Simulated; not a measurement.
# Au_Al (0) in a 72-atom cell of AlN (P6_3mc)

Wanted: the geometry of Au_Al at charge 0 in AlN (P6_3mc), and the states that it brings. We take a cell of 72 host atoms with 1 Al taken out and 1 Au put in.

Method: plane-wave PAW DFT, r2SCAN; relaxation and single points of a defect supercell.

### 1. The starting structure

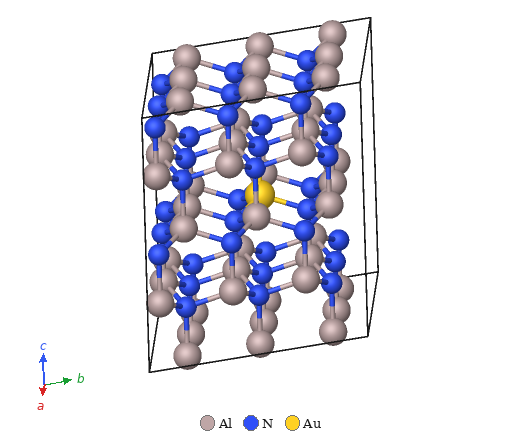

The starting structure, seen slightly off an axis (aluminium light grey, nitrogen blue, gold yellow). Some periodic images of atoms are drawn too.

The cell holds 72 atoms: 35 Al, 36 N and 1 Au. Its edges and angles: a = 9.320 Å, b = 9.320 Å, c = 9.956 Å, α = 90.0°, β = 90.0°, γ = 120.0°. It derives from AlN (space group P6_3mc). Nearest the centre at fractional (0.444, 0.556, 0.500): Au34 at 0.00 Å, N11 at 1.89 Å, N43 at 1.89 Å, N35 at 1.89 Å, N40 at 1.90 Å, Al9 at 3.07 Å, Al13 at 3.07 Å, Al41 at 3.07 Å.

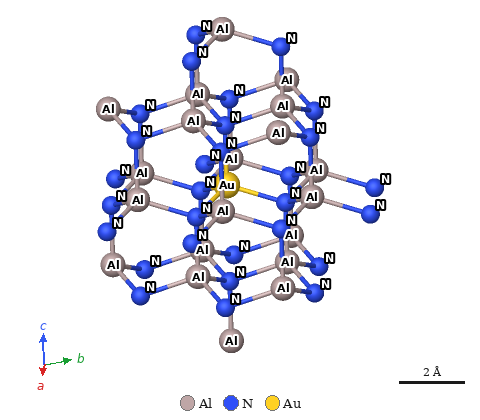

The atoms within 5 Å of the centre.

Structure file:

```xyz
72
Lattice="9.3196 0.0000 0.0000 -4.6598 8.0710 0.0000 0.0000 0.0000 9.9565" Properties=species:S:1:pos:R:3 pbc="T T T"
Al    1.5533    0.8968    2.4852
Al    0.0000    1.7936    4.9743
N     1.5533    0.8968    4.3848
N     0.0000    1.7936    1.8957
Al    1.5533    0.8968    7.4634
Al    0.0000    1.7936    9.9525
N     1.5533    0.8968    9.3631
N     0.0000    1.7936    6.8739
Al    0.0000    3.5871    2.4852
Al   -1.5533    4.4839    4.9743
N     0.0000    3.5871    4.3848
N    -1.5533    4.4839    1.8957
Al    0.0000    3.5871    7.4634
Al   -1.5533    4.4839    9.9525
N     0.0000    3.5871    9.3631
N    -1.5533    4.4839    6.8739
Al   -1.5533    6.2774    2.4852
Al   -3.1065    7.1742    4.9743
N    -1.5533    6.2774    4.3848
N    -3.1065    7.1742    1.8957
Al   -1.5533    6.2774    7.4634
Al   -3.1065    7.1742    9.9525
N    -1.5533    6.2774    9.3631
N    -3.1065    7.1742    6.8739
Al    4.6598    0.8968    2.4852
Al    3.1065    1.7936    4.9743
N     4.6598    0.8968    4.3848
N     3.1065    1.7936    1.8957
Al    4.6598    0.8968    7.4634
Al    3.1065    1.7936    9.9525
N     4.6598    0.8968    9.3631
N     3.1065    1.7936    6.8739
Al    3.1065    3.5871    2.4852
Au    1.5533    4.4839    4.9743
N     3.1065    3.5871    4.3848
N     1.5533    4.4839    1.8957
Al    3.1065    3.5871    7.4634
Al    1.5533    4.4839    9.9525
N     3.1065    3.5871    9.3631
N     1.5533    4.4839    6.8739
Al    1.5533    6.2774    2.4852
Al    0.0000    7.1742    4.9743
N     1.5533    6.2774    4.3848
N     0.0000    7.1742    1.8957
Al    1.5533    6.2774    7.4634
Al    0.0000    7.1742    9.9525
N     1.5533    6.2774    9.3631
N     0.0000    7.1742    6.8739
Al    7.7663    0.8968    2.4852
Al    6.2130    1.7936    4.9743
N     7.7663    0.8968    4.3848
N     6.2130    1.7936    1.8957
Al    7.7663    0.8968    7.4634
Al    6.2130    1.7936    9.9525
N     7.7663    0.8968    9.3631
N     6.2130    1.7936    6.8739
Al    6.2130    3.5871    2.4852
Al    4.6598    4.4839    4.9743
N     6.2130    3.5871    4.3848
N     4.6598    4.4839    1.8957
Al    6.2130    3.5871    7.4634
Al    4.6598    4.4839    9.9525
N     6.2130    3.5871    9.3631
N     4.6598    4.4839    6.8739
Al    4.6598    6.2774    2.4852
Al    3.1065    7.1742    4.9743
N     4.6598    6.2774    4.3848
N     3.1065    7.1742    1.8957
Al    4.6598    6.2774    7.4634
Al    3.1065    7.1742    9.9525
N     4.6598    6.2774    9.3631
N     3.1065    7.1742    6.8739
```

The host's dielectric constants go in as inputs: (4.49, 4.49, 4.72) for the electrons alone, (8.15, 8.15, 9.65) with the ions, computed on the host (DFPT, PBEsol, on the r2SCAN cell), and a cell off the functional's own equilibrium shifts the ionic part.

The cell's shortest repeat is 9.3 Å.

The total moment is held at 2 μB.

### 2. Relaxation, r2SCAN

Random displacements of about 0.05 Å break the site symmetry at the start, so that the relaxation can reach a distorted minimum if there is one. Forces are taken at one point at (¼, ¼, ¼). The moment is locked at 2 μB to get this spin state; other moments, where tried, are runs of their own.

The input, q0_M2.relax/input.yaml:

```yaml
crystal:
  lattice:
    - [9.31956554, 9.0e-08, 0.0]
    - [-4.65978284, 8.07098046, 0.0]
    - [0.0, 0.0, 9.95647772]
  atoms:
    - { symbol: Al, position: [0.22222222, 0.11111111, 0.24960167] }
    - { symbol: Al, position: [0.11111111, 0.22222222, 0.49960167] }
    - { symbol: "N", position: [0.22222222, 0.11111111, 0.44039833] }
    - { symbol: "N", position: [0.11111111, 0.22222222, 0.19039833] }
    - { symbol: Al, position: [0.22222222, 0.11111111, 0.74960167] }
    - { symbol: Al, position: [0.11111111, 0.22222222, 0.99960167] }
    - { symbol: "N", position: [0.22222222, 0.11111111, 0.94039833] }
    - { symbol: "N", position: [0.11111111, 0.22222222, 0.69039833] }
    - { symbol: Al, position: [0.22222222, 0.44444444, 0.24960167] }
    - { symbol: Al, position: [0.11111111, 0.55555556, 0.49960167] }
    - { symbol: "N", position: [0.22222222, 0.44444444, 0.44039833] }
    - { symbol: "N", position: [0.11111111, 0.55555556, 0.19039833] }
    - { symbol: Al, position: [0.22222222, 0.44444444, 0.74960167] }
    - { symbol: Al, position: [0.11111111, 0.55555556, 0.99960167] }
    - { symbol: "N", position: [0.22222222, 0.44444444, 0.94039833] }
    - { symbol: "N", position: [0.11111111, 0.55555556, 0.69039833] }
    - { symbol: Al, position: [0.22222222, 0.77777778, 0.24960167] }
    - { symbol: Al, position: [0.11111111, 0.88888889, 0.49960167] }
    - { symbol: "N", position: [0.22222222, 0.77777778, 0.44039833] }
    - { symbol: "N", position: [0.11111111, 0.88888889, 0.19039833] }
    - { symbol: Al, position: [0.22222222, 0.77777778, 0.74960167] }
    - { symbol: Al, position: [0.11111111, 0.88888889, 0.99960167] }
    - { symbol: "N", position: [0.22222222, 0.77777778, 0.94039833] }
    - { symbol: "N", position: [0.11111111, 0.88888889, 0.69039833] }
    - { symbol: Al, position: [0.55555556, 0.11111111, 0.24960167] }
    - { symbol: Al, position: [0.44444444, 0.22222222, 0.49960167] }
    - { symbol: "N", position: [0.55555556, 0.11111111, 0.44039833] }
    - { symbol: "N", position: [0.44444444, 0.22222222, 0.19039833] }
    - { symbol: Al, position: [0.55555556, 0.11111111, 0.74960167] }
    - { symbol: Al, position: [0.44444444, 0.22222222, 0.99960167] }
    - { symbol: "N", position: [0.55555556, 0.11111111, 0.94039833] }
    - { symbol: "N", position: [0.44444444, 0.22222222, 0.69039833] }
    - { symbol: Al, position: [0.55555556, 0.44444444, 0.24960167] }
    - { symbol: Au, position: [0.44444444, 0.55555556, 0.49960167] }
    - { symbol: "N", position: [0.55555556, 0.44444444, 0.44039833] }
    - { symbol: "N", position: [0.44444444, 0.55555556, 0.19039833] }
    - { symbol: Al, position: [0.55555556, 0.44444444, 0.74960167] }
    - { symbol: Al, position: [0.44444444, 0.55555556, 0.99960167] }
    - { symbol: "N", position: [0.55555556, 0.44444444, 0.94039833] }
    - { symbol: "N", position: [0.44444444, 0.55555556, 0.69039833] }
    - { symbol: Al, position: [0.55555556, 0.77777778, 0.24960167] }
    - { symbol: Al, position: [0.44444444, 0.88888889, 0.49960167] }
    - { symbol: "N", position: [0.55555556, 0.77777778, 0.44039833] }
    - { symbol: "N", position: [0.44444444, 0.88888889, 0.19039833] }
    - { symbol: Al, position: [0.55555556, 0.77777778, 0.74960167] }
    - { symbol: Al, position: [0.44444444, 0.88888889, 0.99960167] }
    - { symbol: "N", position: [0.55555556, 0.77777778, 0.94039833] }
    - { symbol: "N", position: [0.44444444, 0.88888889, 0.69039833] }
    - { symbol: Al, position: [0.88888889, 0.11111111, 0.24960167] }
    - { symbol: Al, position: [0.77777778, 0.22222222, 0.49960167] }
    - { symbol: "N", position: [0.88888889, 0.11111111, 0.44039833] }
    - { symbol: "N", position: [0.77777778, 0.22222222, 0.19039833] }
    - { symbol: Al, position: [0.88888889, 0.11111111, 0.74960167] }
    - { symbol: Al, position: [0.77777778, 0.22222222, 0.99960167] }
    - { symbol: "N", position: [0.88888889, 0.11111111, 0.94039833] }
    - { symbol: "N", position: [0.77777778, 0.22222222, 0.69039833] }
    - { symbol: Al, position: [0.88888889, 0.44444444, 0.24960167] }
    - { symbol: Al, position: [0.77777778, 0.55555556, 0.49960167] }
    - { symbol: "N", position: [0.88888889, 0.44444444, 0.44039833] }
    - { symbol: "N", position: [0.77777778, 0.55555556, 0.19039833] }
    - { symbol: Al, position: [0.88888889, 0.44444444, 0.74960167] }
    - { symbol: Al, position: [0.77777778, 0.55555556, 0.99960167] }
    - { symbol: "N", position: [0.88888889, 0.44444444, 0.94039833] }
    - { symbol: "N", position: [0.77777778, 0.55555556, 0.69039833] }
    - { symbol: Al, position: [0.88888889, 0.77777778, 0.24960167] }
    - { symbol: Al, position: [0.77777778, 0.88888889, 0.49960167] }
    - { symbol: "N", position: [0.88888889, 0.77777778, 0.44039833] }
    - { symbol: "N", position: [0.77777778, 0.88888889, 0.19039833] }
    - { symbol: Al, position: [0.88888889, 0.77777778, 0.74960167] }
    - { symbol: Al, position: [0.77777778, 0.88888889, 0.99960167] }
    - { symbol: "N", position: [0.88888889, 0.77777778, 0.94039833] }
    - { symbol: "N", position: [0.77777778, 0.88888889, 0.69039833] }
  host:
    repeats: [3, 3, 2]
    atoms:
      - { symbol: Al, position: [0.66666667, 0.33333333, 0.49920333] }
      - { symbol: Al, position: [0.33333333, 0.66666667, 0.99920333] }
      - { symbol: "N", position: [0.66666667, 0.33333333, 0.88079667] }
      - { symbol: "N", position: [0.33333333, 0.66666667, 0.38079667] }
basis:
  ecutwfc: 500
  xc_grid: 2
hamiltonian:
  xc: r2scan
  pseudopotentials: { kind: paw, paw: { folder: soft_1 } }
kpoints:
  mp_grid: { grid: [1, 1, 1], shift: [0.25, 0.25, 0.25] }
magnetization:
  spin_polarized: true
  initial_magnetization: 2
  spin_locking: { lock_magnetization: hard }
scf:
  occupations: { method: fixed }
  max_iter: 60
output:
  forces: true
  charged_corrections:
    epsilon: [4.49, 4.49, 4.72]
    static_epsilon: [8.15, 8.15, 9.65]
    defect_position: [0.444444, 0.555556, 0.499602]
relax:
  f_tol: 0.02
  max_steps: 80
  random_displacement: { amplitude: 0.05, seed: 359 }
checkpoint:
  write: "../q0_M2.relax.run"
  compress: false
  write_wavefunctions: true
  write_every: 100000
```

The run is started by

```sh
dft run input.yaml --threads 4 --pin off --max-ram 15073MiB --backend cpu --events-out ev --progress --plain --runs-dir out
```

Numbers of over 12 decimals in the logs are rounded to 6 here.

Output:

```text
[... repeated set-up lines and file paths are left out, and long positions are rounded to six places ...]
Warning: This run holds its total moment fixed (magnetization.spin_locking.lock_magnetization: hard) and mixes its density by anderson or broyden (scf.mixing.algorithm, typed or taken by auto). [...]
Engine: dft, aarch64-unknown-linux-gnu
Pseudopotentials: kind: paw
Pseudopotential: Al, paw, valence charge 3, recommended cutoff 500 eV (meta_gga), soft_1/Al.paw
Pseudopotential: N, paw, valence charge 5, recommended cutoff 500 eV (meta_gga), soft_1/N.paw
Pseudopotential: Au, paw, valence charge 19, recommended cutoff 500 eV (meta_gga), soft_1/Au.paw
Functional definition: r2SCAN
  parameter k0 = 0.174
  parameter k1 = 0.065
  parameter a1 = 4.9479
  exchange = r2scan_x(k0 = k0, k1 = k1, a1 = a1)
  correlation = r2scan_c
Crystal: 72 atoms, lattice volume = 748.907 Å³
Basis set: ecut = 500 eV, 18913 PW (Γ), exchange–correlation on 144×144×150 points (8 copies of the dense FFT grid, shifted against one another)
Bands: 225, of which v1, the nominal top of the filled ones, is band 152 counted from 1 (151 counted from 0)
Symmetry: 1 space group operations
k-points: 1
Non-local potential: Al, projectors of the file, l = 0: 2, l = 1: 2, l = 2: 1
Non-local potential: N, projectors of the file, l = 0: 2, l = 1: 2, l = 2: 1
Non-local potential: Au, projectors of the file, l = 0: 3, l = 1: 2, l = 2: 2, l = 3: 1
PAW form: soft (Blöchl's): semilocal exchange-correlation on the pseudo side does not see the compensation charge
PAW frozen core: Al, regenerated for the run's functional (the file was generated under x = pbe(κ = 0.804, μ = 0.219515), c = pbe(β = 0.066725))
PAW frozen core: N, regenerated for the run's functional (the file was generated under x = pbe(κ = 0.804, μ = 0.219515), c = pbe(β = 0.066725))
PAW frozen core: Au, regenerated for the run's functional (the file was generated under x = pbe(κ = 0.804, μ = 0.219515), c = pbe(β = 0.066725))
PAW one-centre angular grid: Al, 302 points (default); XC on 160 Gauss nodes
PAW one-centre angular grid: N, 302 points (default); XC on 160 Gauss nodes
PAW one-centre angular grid: Au, 590 points (default); XC on 160 Gauss nodes
Initial density: superposition of atomic densities (chi_scale 0.1, normalization cell, long waves kept (reshape's long-wave potential 0.04 eV rms))
Starting moments: Σ|m| = 2 μB on 72 of 72 sites
Initial wavefunctions: pseudopotential atomic-orbital guess
Functional: x = r2scan, c = r2scan; τ floored in thin density (d = 2e-4 eV/Å³)
SCF iter   1: F=—  HF=-46075.270219 eV  |F-HF|=—  |Δ(HF+E_count)|=         —  Δρ=7.09e-2 (↑6.66e-2 ↓7.09e-2)  dr2=1.73e2  dr2_τ=5.02e0  dr2_m=6.82e-1  M=2.000 μB ∫|m|=2.017 μB  β_m=1.20  ethr=3.10e-3  ⟨swp⟩=6.0  Hψ=1692  notcnv=0  defer=132
preconditioner: auto → Resta (q_TF=auto, 2.348 Å⁻¹)  ε∞=3.4  [insulator: Δε(μ)=0.086 eV  Ē_g=15.092 eV  n_scr=162 (ndim 8)  ℏωp=23.3 eV  f_vac=0.000  ε∞_Penn≈3.4]
spin=Collinear: Resta preconditioning applied to the charge; magnetization (m = ρ↑ − ρ↓) channel mixes plain (no charge-response kernel on spin).
SCF iter   2: F=—  HF=-46041.360755 eV  |F-HF|=—  |Δ(HF+E_count)|=    3.39e1  Δρ=3.57e-2 (↑3.57e-2 ↓3.47e-2)  dr2=4.56e1  dr2_τ=4.16e-1  dr2_m=4.68e-2  M=2.000 μB ∫|m|=2.087 μB  β_m=1.20  ethr=3.10e-3  ⟨swp⟩=3.0  Hψ=784  notcnv=0  defer=138  κ⁻¹=1.0e0(r=1)
SCF iter   3: F=—  HF=-46036.964124 eV  |F-HF|=—  |Δ(HF+E_count)|=    4.40e0  Δρ=1.80e-2 (↑1.80e-2 ↓1.79e-2)  dr2=6.17e0  dr2_τ=6.24e-2  dr2_m=1.03e-2  M=2.000 μB ∫|m|=2.131 μB  β_m=1.20  ethr=3.10e-3  ⟨swp⟩=2.5  Hψ=766  notcnv=0  defer=139  κ⁻¹=6.5e-2(r=2)
SCF iter   4: F=—  HF=-46037.556285 eV  |F-HF|=—  |Δ(HF+E_count)|=   5.92e-1  Δρ=1.18e-2 (↑1.18e-2 ↓1.18e-2)  dr2=2.17e0  dr2_τ=3.09e-2  dr2_m=2.08e-3  M=2.000 μB ∫|m|=2.145 μB  β_m=1.20  ethr=2.03e-3  ⟨swp⟩=2.0  Hψ=471  notcnv=0  defer=141  κ⁻¹=7.6e-3(r=3)
[...]
relax step   6: F+E_penalty+E_count = -46042.49493172 eV  Δ(F+E_penalty+E_count) = -3.359e-8 eV  max|allowed force component| = 1.942e-2 eV/Å  Δτ_max = 0.0000 Å  (2 SCF iters, accepted)
NSCF: frozen V_eff on 1 k-points
[...]
SCF 7 converged in 2 iterations: F = -46042.494932 eV  dr2 = 3.43e-8
NSCF: frozen V_eff on 1 k-points
[...]
SCF converged after 2 iterations
Stability not checked: this state was not tested for a lower state beside it, because the mixer in use, unlike msr1, does not test its closes by its own steps (another_mixer; see scf.mixing.algorithm and scf.lower_state_search)
Magnetization: 2.0000 μB (153.0000 up, 151.0000 down)
Absolute magnetization: 2.1991 μB (∫|ρ↑−ρ↓|, with the PAW one-centre terms)
Spin contamination: 0.0095 ħ² per cell (⟨S²⟩ above its minimum at these occupations)
Per-site moments (μB) at R_I (Å): [(4.0130001116312924e-5, 0.775331), (0.000451165, 0.748542), (0.00073127, 0.775431), [... 69 left out ...]
Free energy (F): -46042.494932 eV
Harris-Foulkes:  -46042.494932 eV  (|F-HF|=2.21e-8)
Internal energy: -46042.494932 eV  (E = F + TS)
E sigma→0 (E₀):  -46042.494932 eV
Fermi energy:    8.033189 (↑ 7.933785, ↓ 8.033189) eV
--- Per-component energies (eV) ---
  E_band       = 29.523341
  E_kinetic    = 6237.954648
  E_local      = -11234.143291  (includes V_loc(G=0)·N_el)
  E_nonlocal   = 1664.713879
  E_hartree    = 4456.695373
  E_xc         = -3637.873358
  E_vxc        = -4504.286326  (∫ρ·V_xc dr)
  E_paw        = -31060.251483  (= ΣΔE_a)
  E_vpaw       = -1293.316669  (= ΣTr[D̂ρ^β])
  E_aug_tail   = 0.000347  (compensation charges beyond the density's cutoff)
  E_vtau       = 245.211273  (kinetic-family band-sum trace: ∫τ·v_τ [+ j·A + Jᵃ·Aᵃ] dr)
  E_ewald      = -12466.246483
  E_core_change = -3.344564  (= ΣΔE_core)
  E_smearing   = -0.000000  (= −TS)
  E_closure    = -0.000000  (closes the sum)
  Σ components = -46042.494932   (vs F -46042.494932, Δ=0.00e0)
--- Forces (eV/Å), atoms counted from 1 ---
  atom   1  Al     0.00854674     0.00044648    -0.00024552
  atom   2  Al     0.00371491     0.00594781     0.00457005
  [... 6 atoms left out ...]
  atom   9  Al     0.00113398     0.00313363     0.01120882
  [... 1 atom left out ...]
  atom  11  N     -0.00039760     0.00596649    -0.00291743
  [... 1 atom left out ...]
  atom  13  Al     0.00265506     0.01379865    -0.01950940
  [... 20 atoms left out ...]
  atom  34  Au    -0.01039982     0.00125440    -0.01045037
  atom  35  N     -0.00096422     0.00333885     0.01380353
  [... 1 atom left out ...]
  atom  37  Al    -0.01350908     0.00501959    -0.01116099
  [... 2 atoms left out ...]
  atom  40  N      0.00749463     0.00434034     0.00191637
  atom  41  Al    -0.00441119    -0.00324523    -0.00866985
  [... 1 atom left out ...]
  atom  43  N     -0.00557188    -0.00550838     0.01882225
  [... 1 atom left out ...]
  atom  45  Al    -0.00754384    -0.00914117    -0.01837339
  [... 27 atoms left out ...]
  max |Σ_I F_I| component: 6.37e-3 eV/Å
--- Band table (eV) ---
  k-point 0 ↑: bands = ["-99.6086", "-50.5647", "-50.3653", "-50.3277", [... 217 left out ...] "18.1523", "18.2698", "18.3378", "18.4508"]
  k-point 0 ↓: bands = ["-99.1853", "-49.9668", "-49.8885", "-49.8880", [... 217 left out ...] "18.1724", "18.3224", "18.3758", "18.4867"]
--- Relaxed structure (6 steps of the walk, 6 accepted, 0 SCFs on fresh bases) ---
  F+E_penalty+E_count = -46042.49493172 eV   max|allowed force component| = 1.942e-2 eV/Å
  atoms:
    - { symbol: Al, position: [0.222227, 0.110373, 0.249307] }
    - { symbol: Al, position: [0.107178, 0.216176, 0.501146] }
    [... 6 atoms left out ...]
    - { symbol: Al, position: [0.218020, 0.440802, 0.245913] }
    [... 1 atom left out ...]
    - { symbol: N, position: [0.187788, 0.422699, 0.432288] }
    [... 1 atom left out ...]
    - { symbol: Al, position: [0.217973, 0.441357, 0.752881] }
    [... 20 atoms left out ...]
    - { symbol: Au, position: [0.437413, 0.563475, 0.495605] }
    - { symbol: N, position: [0.566384, 0.433758, 0.432905] }
    [... 1 atom left out ...]
    - { symbol: Al, position: [0.557583, 0.442571, 0.753029] }
    [... 2 atoms left out ...]
    - { symbol: N, position: [0.444597, 0.555512, 0.713532] }
    - { symbol: Al, position: [0.559585, 0.782387, 0.245898] }
    [... 1 atom left out ...]
    - { symbol: N, position: [0.577948, 0.812978, 0.432094] }
    [... 1 atom left out ...]
    - { symbol: Al, position: [0.558838, 0.782191, 0.752849] }
    [... 27 atoms left out ...]
```

The job ended after 3 min (4 threads of Arm Neoverse V2, shared host; peak memory 2.8 GiB; 11 min of CPU time).

Relaxation path:

| step | energy less that of the first step (eV) | largest force component (eV/Å) |
| --- | --- | --- |
| 1 | 0.0000 | 7.6431 |
| 2 | -3.8636 | 2.0524 |
| 3 | -4.6882 | 0.3473 |
| 4 | -4.7140 | 0.1514 |
| 5 | -4.7211 | 0.0194 |
| 6 | -4.7211 | 0.0194 |

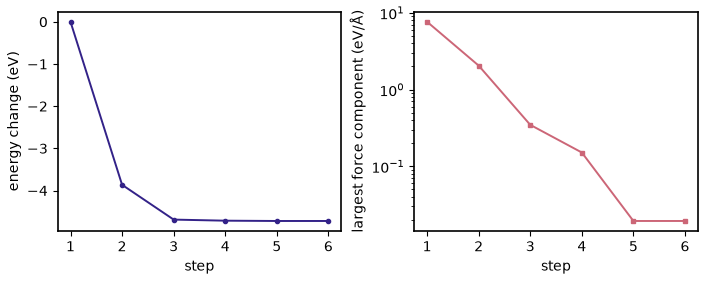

Energy and largest force along the relaxation.

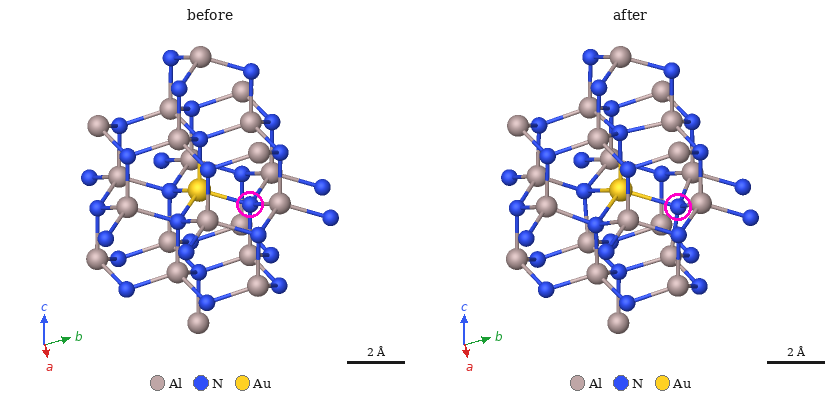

Before and after: the atoms that start within 5 Å of the centre. N43, which moves most, is ringed if it is among them.

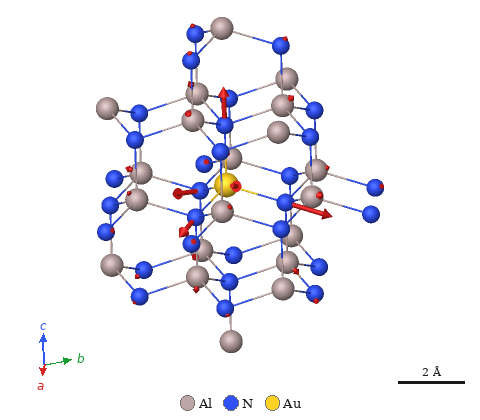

Displacements in the relaxation from the typed sites near the centre, exaggerated, the mean shift taken out; the longest in the cell stands for 0.30 Å.

The atoms that moved most (Å, from the sites as typed, ahead of the random displacement, the mean shift of all atoms taken out):

| atom | dx | dy | dz | length |
| --- | --- | --- | --- | --- |
| N43 | 0.043 | 0.283 | -0.082 | 0.298 |
| N11 | -0.221 | -0.176 | -0.080 | 0.294 |
| N40 | 0.000 | -0.001 | 0.231 | 0.231 |
| N35 | 0.149 | -0.087 | -0.074 | 0.188 |
| Au34 | -0.104 | 0.063 | -0.039 | 0.128 |
| Al66 | 0.038 | 0.036 | 0.016 | 0.055 |
| Al41 | 0.014 | 0.036 | -0.036 | 0.053 |
| Al2 | -0.010 | -0.050 | 0.016 | 0.053 |

The largest force component ends at 0.0194 eV/Å, within the tolerance of 0.02 eV/Å. The energy fell by 4.72 eV, counted from the randomly displaced start.

Neighbours of Au34 at the end:

| atom | distance (Å) |
| --- | --- |
| N43 | 2.116 |
| N11 | 2.116 |
| N40 | 2.173 |
| N35 | 2.179 |
| Al42 | 3.030 |
| N36 | 3.032 |
| Al10 | 3.033 |
| Al41 | 3.052 |
| Al9 | 3.055 |

[end of part 1 of 2]

[Logs are printed without paths, hosts, clocks, repeated set-up lines and the standing remarks that a program may print on its own settings, such as how far it seeks lower states.]

[Hosts, paths, dates, database ids (printed as entryN), source tags and the programs' standing remarks are cut or masked in the printed files.]

[A defect's name tells the site on which it was built; relaxed atoms can leave that site.]

[For some hosts the program warned that the k-mesh of the response run may be too coarse for force constants and the static dielectric constant; such warnings are not shown here.]
